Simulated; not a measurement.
# Ac2O3: band edges against volume

Aim: follow the gap, extrema and masses of Ac2O3 with volume.

Method: DFT PBEsol, scalar-relativistic, plane waves, PAW.

The database entry behind the starting cell is an old determination (1949), so it need not match the best structure at ambient conditions.

### 1. Set-up

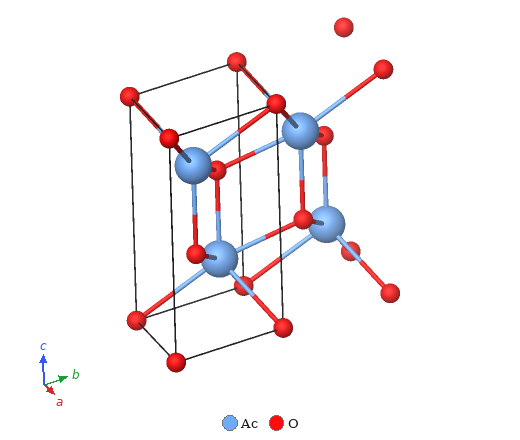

Start, viewed slightly off an axis; actinium blue, oxygen red. 1×2×1 cells are drawn. Bonds to atoms that aren't drawn are left out. Some periodic images of atoms are drawn too.

Coordinates:

```cif
data_structure
_symmetry_space_group_name_H-M 'P 1'
_symmetry_Int_Tables_number 1
_cell_length_a 4.0800
_cell_length_b 4.0800
_cell_length_c 6.3000
_cell_angle_alpha 90.000
_cell_angle_beta 90.000
_cell_angle_gamma 120.000
_cell_volume 90.82
loop_
_atom_site_label
_atom_site_type_symbol
_atom_site_fract_x
_atom_site_fract_y
_atom_site_fract_z
_atom_site_occupancy
Ac1 Ac 0.33333 0.66667 0.23500 1
Ac2 Ac 0.66667 0.33333 0.76500 1
O3 O 0.00000 0.00000 0.00000 1
O4 O 0.33333 0.66667 0.63000 1
O5 O 0.66667 0.33333 0.37000 1
```

### 2. The cell as tabulated

The cell keeps its given size, so that the results do not carry the functional's error in volume. The ions relax in it.

File input.yaml:

```yaml
crystal:
  lattice:
    - [4.08, 0.0, 0.0]
    - [-2.04, 3.533384, 0.0]
    - [0.0, 0.0, 6.3]
  atoms:
    - { symbol: Ac, position: [0.333333, 0.666667, 0.235] }
    - { symbol: Ac, position: [0.666667, 0.333333, 0.765] }
    - { symbol: O, position: [0.0, 0.0, 0.0] }
    - { symbol: O, position: [0.333333, 0.666667, 0.63] }
    - { symbol: O, position: [0.666667, 0.333333, 0.37] }
kpoints:
  mp_grid: { grid: [6, 6, 4] }
hamiltonian:
  xc: pbesol
scf:
  occupations: { method: gaussian, width: 0.02 }
output:
  forces: true
  stress: true
  eigenvalues: true
  populations: true
relax:
  adjacent_minimum: "off"
  f_tol: 0.001
  max_steps: 60
```

Started as:

```sh
$ dft run input.yaml --threads 4 --pin off --max-ram 9216MiB --backend cpu --events-out ev --progress --plain --runs-dir out
```

Numbers of over 12 decimals in the logs are rounded to 6 here.

The log of the run:

```text
Warning: the atoms were moved onto the symmetric positions of the space group found under crystal.symmetry.tolerance 1.0e-5 (fractional; no operation is sought that the atoms, as they stand in a round, miss by more than twice it, and no atom is moved by as much as it), and the run uses the moved positions. Before a round's move an operation carried an atom to 4.08e-6 Å from where it should land, the largest such dist [...]
Warning: output.stress: scf.convergence.dr2_threshold = 1e-9 eV (the default of a walk held to its f_tol) is looser than the 5e-10 eV advised for a printed stress (1e-10 eV for each atom of the cell: 5). What an SCF threshold leaves in a stress goes as its square root, and in the free energy as the threshold itself, and one threshold admits the most on a small cell: [figures from the program's tests cut] Every solve  [...]
Ac: projections on atomic orbitals take those of the free atom [Xe 4f14] 5d10 5f0 6s2 6p6 6d1 7s2, of charge +0.00 (hamiltonian.pseudopotentials.projection_atoms); the dataset's partial waves leave at most 8.6e-6 of an orbital's norm unspanned inside its sphere
Engine: dft, aarch64-unknown-linux-gnu
Pseudopotentials: kind: paw
Pseudopotential: Ac, paw, valence charge 21, recommended cutoff 590 eV (normal), Ac.paw
Pseudopotential: O, paw, valence charge 6, recommended cutoff 420 eV (normal), O.paw
Functional definition: PBEsol
  exchange = pbesol_x
  correlation = pbesol_c
Crystal: 5 atoms, lattice volume = 90.822 Å³
Basis set: ecut = 590 eV, 2917 PW (Γ), exchange–correlation on 80×80×120 points (8 copies of the dense FFT grid, shifted against one another)
Bands: 36, of which v1, the nominal top of the filled ones, is band 30 counted from 1 (29 counted from 0)
Symmetry: 12 space group operations
Space group: P-3m1 (ITA 164), of the structure as read, at distance tolerance 4.5e-5 Å
k-points: 24 of 144
Non-local potential: Ac, projectors of the file, l = 0: 3, l = 1: 3, l = 2: 3, l = 3: 3
Non-local potential: O, projectors of the file, l = 0: 2, l = 1: 2, l = 2: 1
PAW form: soft (Blöchl's): semilocal exchange-correlation on the pseudo side does not see the compensation charge
PAW frozen core: Ac, regenerated for the run's functional, and the local potential with it (the file was generated under x = pbe(κ = 0.804, μ = 0.219515), c = pbe(β = 0.066725))
PAW frozen core: O, regenerated for the run's functional, and the local potential with it (the file was generated under x = pbe(κ = 0.804, μ = 0.219515), c = pbe(β = 0.066725))
PAW one-centre angular grid: Ac, 590 points (default); XC on 64 Gauss nodes
PAW one-centre angular grid: O, 110 points (default); XC on 64 Gauss nodes
Initial density: superposition of atomic densities (chi_scale 0.1, normalization cell, long waves kept (reshape's long-wave potential 0.07 eV rms))
Initial wavefunctions: pseudopotential atomic-orbital guess
Functional: x = pbesol(κ = 0.804, μ = 0.123457), c = pbesol(β = 0.046)
SCF iter   1: F=—  HF=-33410.505655 eV  |F-HF|=—  |Δ(HF+E_count)|=         —  Δρ=1.01e-1  dr2=9.33e0  ethr=3.10e-3  ⟨swp⟩=15.8  Hψ=5469  notcnv=0
preconditioner: auto → Resta (q_TF=auto, 2.546 Å⁻¹)  ε∞=4.6  [insulator: Δε(μ)=2.071 eV  Ē_g=12.335 eV  σ=0.020 eV  W_gap=1.00  n_scr=22 (ndim 8)  ℏωp=23.4 eV  f_vac=0.000  D(μ)=0.00/eV (n_scr^D=0)  ε∞_Penn≈4.6]
SCF iter   2: F=—  HF=-33408.713686 eV  |F-HF|=—  |Δ(HF+E_count)|=    1.79e0  Δρ=4.08e-2  dr2=1.82e0  ethr=3.10e-3  ⟨swp⟩=4.7  Hψ=2016  notcnv=0  defer=39
SCF iter   3: F=—  HF=-33408.380922 eV  |F-HF|=—  |Δ(HF+E_count)|=   3.33e-1  Δρ=1.84e-2  dr2=4.88e-1  ethr=3.03e-3  ⟨swp⟩=2.2  Hψ=1215  notcnv=0  defer=39
SCF iter   4: F=—  HF=-33408.260113 eV  |F-HF|=—  |Δ(HF+E_count)|=   1.21e-1  Δρ=5.92e-3  dr2=4.73e-2  ethr=8.13e-4  ⟨swp⟩=4.0  Hψ=1463  notcnv=0  defer=39
SCF iter   5: F=—  HF=-33408.259627 eV  |F-HF|=—  |Δ(HF+E_count)|=   4.86e-4  Δρ=4.65e-3  dr2=1.93e-2  ethr=7.88e-5  ⟨swp⟩=3.5  Hψ=1505  notcnv=0  defer=38
SCF iter   6: F=—  HF=-33408.258141 eV  |F-HF|=—  |Δ(HF+E_count)|=   1.49e-3  Δρ=1.13e-3  dr2=1.09e-3  ethr=3.22e-5  ⟨swp⟩=2.7  Hψ=1484  notcnv=0  defer=38
SCF iter   7: F=—  HF=-33408.259048 eV  |F-HF|=—  |Δ(HF+E_count)|=   9.07e-4  Δρ=2.32e-4  dr2=6.29e-5  ethr=1.81e-6  ⟨swp⟩=2.0  Hψ=1186  notcnv=0  defer=38
SCF iter   8: F=—  HF=-33408.259117 eV  |F-HF|=—  |Δ(HF+E_count)|=   6.94e-5  Δρ=7.11e-5  dr2=4.64e-6  ethr=1.05e-7  ⟨swp⟩=2.0  Hψ=1271  notcnv=0  defer=38
SCF iter   9: F=—  HF=-33408.259122 eV  |F-HF|=—  |Δ(HF+E_count)|=   4.99e-6  Δρ=1.65e-5  dr2=2.31e-7  ethr=7.74e-9  ⟨swp⟩=2.3  Hψ=1384  notcnv=0  defer=38
SCF iter  10: F=-33408.259122 eV  HF=-33408.259122 eV  |F-HF|=5.60e-10  |Δ(HF+E_count)|=   7.13e-8  Δρ=3.05e-6  dr2=6.08e-9  ethr=1.67e-10  ⟨swp⟩=17.0  Hψ=5575  notcnv=0
SCF 1 converged in 10 iterations: F = -33408.259122 eV  dr2 = 6.08e-9
  greatest PAW one-centre occupation: 0.994 electrons in one spin orbital (limit 2), on the Ac atom at site 1 (counted from 0), in its partial waves of l = 2
relax step   1: F+E_penalty+E_count = -33408.25912213 eV  Δ(F+E_penalty+E_count) = +0.000e0 eV  max|allowed force component| = 1.742e0 eV/Å  Δτ_max = 0.0000 Å  (10 SCF iters, dr2 threshold 1.00e-7 eV, accepted)
Initial density: handed on by an earlier stage of this run
Initial wavefunctions: those handed on with the density
iter 1 solved again at ethr=2.46e-3 eV; its pass at ethr=3.10e-3 eV (dr2=1.48e0 eV) is discarded
SCF iter   1: F=—  HF=-33408.466988 eV  |F-HF|=—  |Δ(HF+E_count)|=         —  Δρ=3.09e-2  dr2=1.53e0  ethr=2.46e-3  ⟨swp⟩=1.0  Hψ=5119  notcnv=0
preconditioner: auto → Resta (q_TF=auto, 2.546 Å⁻¹)  ε∞=4.1  [insulator: Δε(μ)=2.004 eV  Ē_g=13.280 eV  σ=0.020 eV  W_gap=1.00  n_scr=22 (ndim 8)  ℏωp=23.4 eV  f_vac=0.028  D(μ)=0.00/eV (n_scr^D=0)  ε∞_Penn≈4.1]
SCF iter   2: F=—  HF=-33408.141214 eV  |F-HF|=—  |Δ(HF+E_count)|=   3.26e-1  Δρ=1.55e-2  dr2=2.18e-1  ethr=2.46e-3  ⟨swp⟩=3.4  Hψ=1424  notcnv=0  defer=4
SCF iter   3: F=—  HF=-33408.093355 eV  |F-HF|=—  |Δ(HF+E_count)|=   4.79e-2  Δρ=8.77e-3  dr2=7.29e-2  ethr=3.64e-4  ⟨swp⟩=3.1  Hψ=1628  notcnv=0  defer=38
SCF iter   4: F=—  HF=-33408.080260 eV  |F-HF|=—  |Δ(HF+E_count)|=   1.31e-2  Δρ=2.14e-3  dr2=2.72e-3  ethr=1.21e-4  ⟨swp⟩=3.4  Hψ=1383  notcnv=0  defer=38
SCF iter   5: F=—  HF=-33408.080297 eV  |F-HF|=—  |Δ(HF+E_count)|=   3.66e-5  Δρ=8.80e-4  dr2=5.87e-4  ethr=4.53e-6  ⟨swp⟩=3.5  Hψ=1892  notcnv=0  defer=35
SCF iter   6: F=—  HF=-33408.080352 eV  |F-HF|=—  |Δ(HF+E_count)|=   5.55e-5  Δρ=3.00e-4  dr2=1.00e-4  ethr=1.67e-7  ⟨swp⟩=13.8  Hψ=5374  notcnv=0
SCF iter   7: F=-33408.080410 eV  HF=-33408.080405 eV  |F-HF|=5.15e-6  |Δ(HF+E_count)|=   5.26e-5  Δρ=6.84e-5  dr2=5.76e-6  ethr=1.67e-7  ⟨swp⟩=6.2  Hψ=3883  notcnv=0
SCF 2 converged in 7 iterations: F = -33408.080410 eV  dr2 = 5.76e-6
relax step   2: F+E_penalty+E_count = -33408.08041011 eV  Δ(F+E_penalty+E_count) = +1.787e-1 eV  max|allowed force component| = 2.890e0 eV/Å  Δτ_max = 0.1950 Å  (7 SCF iters, dr2 threshold 1.00e-4 eV, rejected (line search))
iter 1 solved again at ethr=9.90e-4 eV; its pass at ethr=3.10e-3 eV (dr2=5.94e-1 eV) is discarded
SCF iter   1: F=—  HF=-33408.592114 eV  |F-HF|=—  |Δ(HF+E_count)|=         —  Δρ=1.98e-2  dr2=5.97e-1  ethr=9.90e-4  ⟨swp⟩=1.0  Hψ=4681  notcnv=0  defer=14
preconditioner: auto → Resta (q_TF=auto, 2.546 Å⁻¹)  ε∞=4.2  [insulator: Δε(μ)=3.307 eV  Ē_g=13.014 eV  σ=0.020 eV  W_gap=1.00  n_scr=22 (ndim 8)  ℏωp=23.4 eV  f_vac=0.048  D(μ)=0.00/eV (n_scr^D=0)  ε∞_Penn≈4.2]
SCF iter   2: F=—  HF=-33408.471872 eV  |F-HF|=—  |Δ(HF+E_count)|=   1.20e-1  Δρ=9.40e-3  dr2=7.05e-2  ethr=9.90e-4  ⟨swp⟩=3.0  Hψ=1322  notcnv=0  defer=14
SCF iter   3: F=—  HF=-33408.456039 eV  |F-HF|=—  |Δ(HF+E_count)|=   1.58e-2  Δρ=4.46e-3  dr2=1.92e-2  ethr=1.17e-4  ⟨swp⟩=3.1  Hψ=1572  notcnv=0  defer=35
SCF iter   4: F=—  HF=-33408.452712 eV  |F-HF|=—  |Δ(HF+E_count)|=   3.33e-3  Δρ=1.14e-3  dr2=5.90e-4  ethr=3.20e-5  ⟨swp⟩=3.1  Hψ=1361  notcnv=0  defer=35
SCF iter   5: F=—  HF=-33408.452832 eV  |F-HF|=—  |Δ(HF+E_count)|=   1.20e-4  Δρ=4.70e-4  dr2=1.54e-4  ethr=9.84e-7  ⟨swp⟩=2.7  Hψ=1445  notcnv=0  defer=35
SCF iter   6: F=—  HF=-33408.452893 eV  |F-HF|=—  |Δ(HF+E_count)|=   6.13e-5  Δρ=1.48e-4  dr2=2.33e-5  ethr=2.57e-7  ⟨swp⟩=2.0  Hψ=1163  notcnv=0  defer=35
SCF iter   7: F=—  HF=-33408.452931 eV  |F-HF|=—  |Δ(HF+E_count)|=   3.72e-5  Δρ=3.27e-5  dr2=1.48e-6  ethr=3.88e-8  ⟨swp⟩=2.0  Hψ=1236  notcnv=0  defer=35
SCF iter   8: F=-33408.452932 eV  HF=-33408.452932 eV  |F-HF|=4.07e-8  |Δ(HF+E_count)|=   1.57e-6  Δρ=7.64e-6  dr2=7.99e-8  ethr=1.67e-10  ⟨swp⟩=13.2  Hψ=4973  notcnv=0
SCF 3 converged in 8 iterations: F = -33408.452932 eV  dr2 = 7.99e-8
relax step   3: F+E_penalty+E_count = -33408.45293219 eV  Δ(F+E_penalty+E_count) = -1.938e-1 eV  max|allowed force component| = 1.648e-1 eV/Å  Δτ_max = 0.0805 Å  (8 SCF iters, dr2 threshold 1.00e-7 eV, accepted)
[...]
relax step   4: F+E_penalty+E_count = -33408.45530701 eV  Δ(F+E_penalty+E_count) = -2.375e-3 eV  max|allowed force component| = 1.338e-1 eV/Å  Δτ_max = 0.0052 Å  (4 SCF iters, dr2 threshold 1.70e-6 eV, accepted)
[...]
relax step   5: F+E_penalty+E_count = -33408.45880978 eV  Δ(F+E_penalty+E_count) = -3.503e-3 eV  max|allowed force component| = 7.984e-3 eV/Å  Δτ_max = 0.0197 Å  (6 SCF iters, dr2 threshold 1.12e-6 eV, accepted)
[...]
relax step   6: F+E_penalty+E_count = -33408.45881902 eV  Δ(F+E_penalty+E_count) = -9.240e-6 eV  max|allowed force component| = 5.027e-4 eV/Å  Δτ_max = 0.0012 Å  (5 SCF iters, dr2 threshold 3.98e-9 eV, accepted)
iter 1 solved again at ethr=3.16e-12 eV; its pass at ethr=3.10e-3 eV (dr2=1.90e-9 eV) is discarded
SCF iter   1: F=—  HF=-33408.458815 eV  |F-HF|=—  |Δ(HF+E_count)|=         —  Δρ=1.45e-6  dr2=1.90e-9  ethr=3.16e-12  ⟨swp⟩=2.1  Hψ=2584  notcnv=0
SCF iter   2: F=-33408.458819 eV  HF=-33408.458819 eV  |F-HF|=6.77e-10  |Δ(HF+E_count)|=   4.08e-6  Δρ=8.45e-7  dr2=9.41e-10  ethr=1.67e-12  ⟨swp⟩=3.0  Hψ=3387  notcnv=0
SCF 7 converged in 2 iterations: F = -33408.458819 eV  dr2 = 9.41e-10
relax step   7: F+E_penalty+E_count = -33408.45881903 eV  Δ(F+E_penalty+E_count) = -2.256e-10 eV  max|allowed force component| = 5.133e-4 eV/Å  Δτ_max = 0.0000 Å  (2 SCF iters, accepted)
SCF converged after 2 iterations
Free energy (F): -33408.458819 eV
Harris-Foulkes:  -33408.458819 eV  (|F-HF|=6.77e-10)
Internal energy: -33408.458819 eV  (E = F + TS)
E sigma→0 (E₀):  -33408.458819 eV
Fermi energy:    13.533876 eV
--- Per-component energies (eV) ---
  E_band       = -1094.887498
  E_kinetic    = 1323.393000
  E_local      = -7016.407364  (includes V_loc(G=0)·N_el)
  E_nonlocal   = 1414.504342
  E_hartree    = 2449.104284
  E_xc         = -1450.423567
  E_vxc        = -733.727186  (∫ρ·V_xc dr)
  E_paw        = -23414.367600  (= ΣΔE_a)
  E_vpaw       = -980.861698  (= ΣTr[D̂ρ^β])
  E_aug_tail   = 0.002121  (compensation charges beyond the density's cutoff)
  E_ewald      = -6714.845517
  E_core_change = 0.581482  (= ΣΔE_core)
  E_smearing   = -0.000000  (= −TS)
  E_closure    = -0.000000  (closes the sum)
  Σ components = -33408.458819   (vs F -33408.458819, Δ=0.00e0)
--- Forces (eV/Å), atoms counted from 1 ---
  atom   1  Ac    -0.00000000     0.00000000     0.00051330
  atom   2  Ac     0.00000000    -0.00000000    -0.00051330
  atom   3  O      0.00000000    -0.00000000     0.00000000
  atom   4  O      0.00000000     0.00000000    -0.00001657
  atom   5  O      0.00000000    -0.00000000     0.00001657
  max |Σ_I F_I| component: 2.78e-17 eV/Å
--- Stress (GPa, compression-positive) ---
       -2.008768      -0.000000      -0.000000
       -0.000000      -2.008768      -0.000000
       -0.000000      -0.000000      -1.919884
  P = ⅓ Tr σ = -1.9791 GPa (-19.791 kbar)
--- Band table (eV; the first three rows and the last of 24) ---
  k-point 0: bands = [... 26 lower, 9.9313, 11.3255, 11.3255, 11.5506, 15.2585, 16.8404, 16.8404, 17.1398, ... 2 higher]
  k-point 1: bands = [... 26 lower, 10.3347, 11.1699, 11.3904, 11.3904, 15.8587, 17.0055, 17.0055, 17.3248, ... 2 higher]
  k-point 2: bands = [... 26 lower, 10.4784, 10.7959, 11.4612, 11.4612, 16.7087, 17.2030, 17.2030, 17.3645, ... 2 higher]
  k-point 23: bands = [... 26 lower, 11.4628, 11.5577, 11.5577, 11.6004, 16.1548, 17.1997, 17.6903, 17.6903, ... 2 higher]
--- Relaxed structure (7 steps of the walk, 6 accepted, 0 SCFs on fresh bases) ---
  F+E_penalty+E_count = -33408.45881903 eV   max|allowed force component| = 5.133e-4 eV/Å
  atoms:
    - { symbol: Ac, position: [0.333333, 0.666667, 0.245956] }
    - { symbol: Ac, position: [0.666667, 0.333333, 0.754044] }
    - { symbol: O, position: [0, 0, 0] }
    - { symbol: O, position: [0.333333, 0.666667, 0.643632] }
    - { symbol: O, position: [0.666667, 0.333333, 0.356368] }
--- Löwdin populations: 5 sites ---
  site symbol       q [e]
     0     Ac     20.3205
     1     Ac     20.3205
     2      O      6.5194
     3      O      6.3826
     4      O      6.3826
  spilling = 0.001243 (of n_electrons = 60.000000)
```

Run time: 17 s. Hardware: 4 threads of Arm Neoverse V1, shared host; peak memory 0.66 GiB; 65 s of CPU time.

Step by step:

```
step  energy less that of the first step (eV)  largest force component (eV/Å)
   1                                   0.0000                          1.7420
   2                                   0.1787                          2.8903
   3                                  -0.1938                          0.1648
   4                                  -0.1962                          0.1338
   5                                  -0.1997                          0.0080
   6                                  -0.1997                          0.0005
   7                                  -0.1997                          0.0005
```

Relaxation step 2 was tried and not accepted.

Forces are held to the 12 operations that the run works with; a distortion that breaks them can't arise in this run.

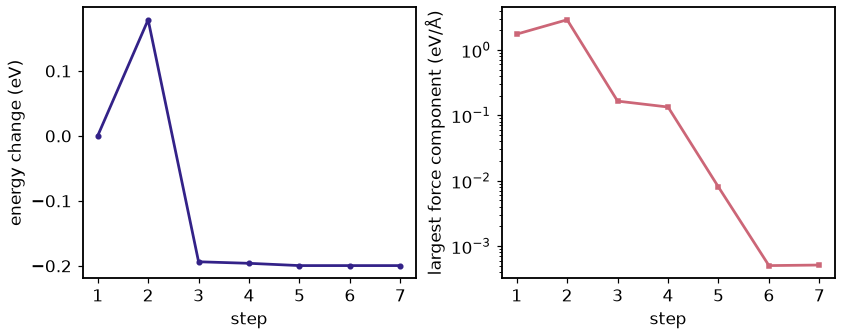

Energy and largest force along the relaxation.

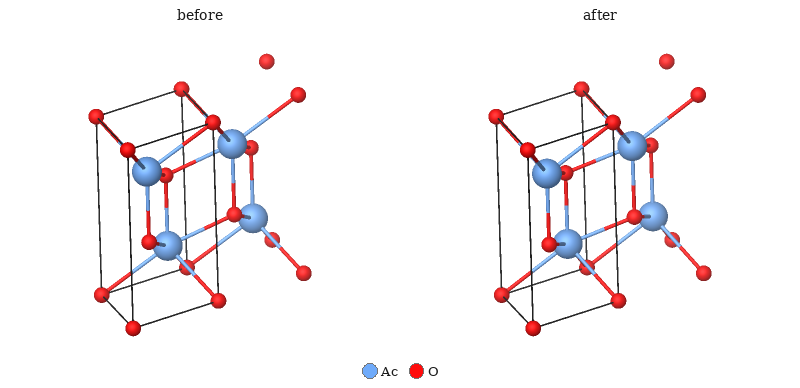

Before and after, at one scale. Bonds to atoms that aren't drawn are left out.

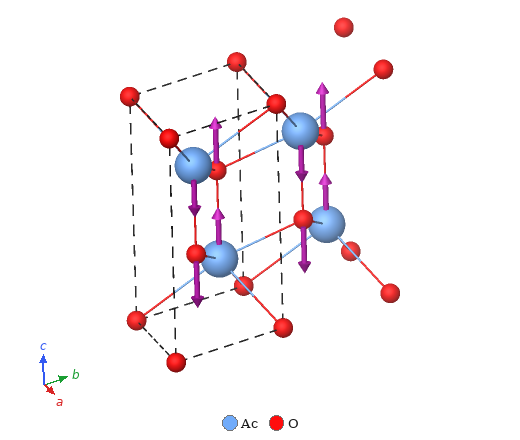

Displacements in the relaxation, exaggerated; the longest in the cell stands for 0.09 Å. Bonds to atoms that aren't drawn are left out. 1×2×1 cells are drawn. Some periodic images of atoms are drawn too.

The atoms that moved most (Å):

```
atom     dx     dy      dz  length
  O4  0.000  0.000   0.086   0.086
  O5  0.000  0.000  -0.086   0.086
 Ac1  0.000  0.000   0.069   0.069
 Ac2  0.000  0.000  -0.069   0.069
```

The relaxed structure:

```cif
data_structure
_symmetry_space_group_name_H-M 'P 1'
_symmetry_Int_Tables_number 1
_cell_length_a 4.0800
_cell_length_b 4.0800
_cell_length_c 6.3000
_cell_angle_alpha 90.000
_cell_angle_beta 90.000
_cell_angle_gamma 120.000
_cell_volume 90.82
loop_
_atom_site_label
_atom_site_type_symbol
_atom_site_fract_x
_atom_site_fract_y
_atom_site_fract_z
_atom_site_occupancy
Ac1 Ac 0.33333 0.66667 0.24596 1
Ac2 Ac 0.66667 0.33333 0.75404 1
O3 O 0.00000 0.00000 0.00000 1
O4 O 0.33333 0.66667 0.64363 1
O5 O 0.66667 0.33333 0.35637 1
```

Numbers from this step:

| Item | Value |
| --- | --- |
| free energy | -33408.4588 eV |
| pressure | -1.979 GPa |
| energy per atom | -6681.6918 eV |
| volume per atom | 18.16 Å³/atom |
| VBM k | 0, -0.5, -0.5 |
| CBM k | 0, 0, 0 |
| gap on the ground-state mesh | 3.449 eV |
| direct gap on the ground-state mesh | 3.708 eV |

The relaxation ends 40 meV an atom lower, with a largest force component of 5.1e-4 eV/Å.

(Part 1 of 4 ends here.)

[Launcher and loader lines and one remark on files are left out of these logs.]

[Logs are printed without paths, hosts, clocks, repeated set-up lines and the standing remarks that a program may print on its own settings, such as how far it seeks lower states.]

[Hosts, paths, dates, database ids (printed as entryN), source tags and the programs' standing remarks are cut or masked in the printed files.]
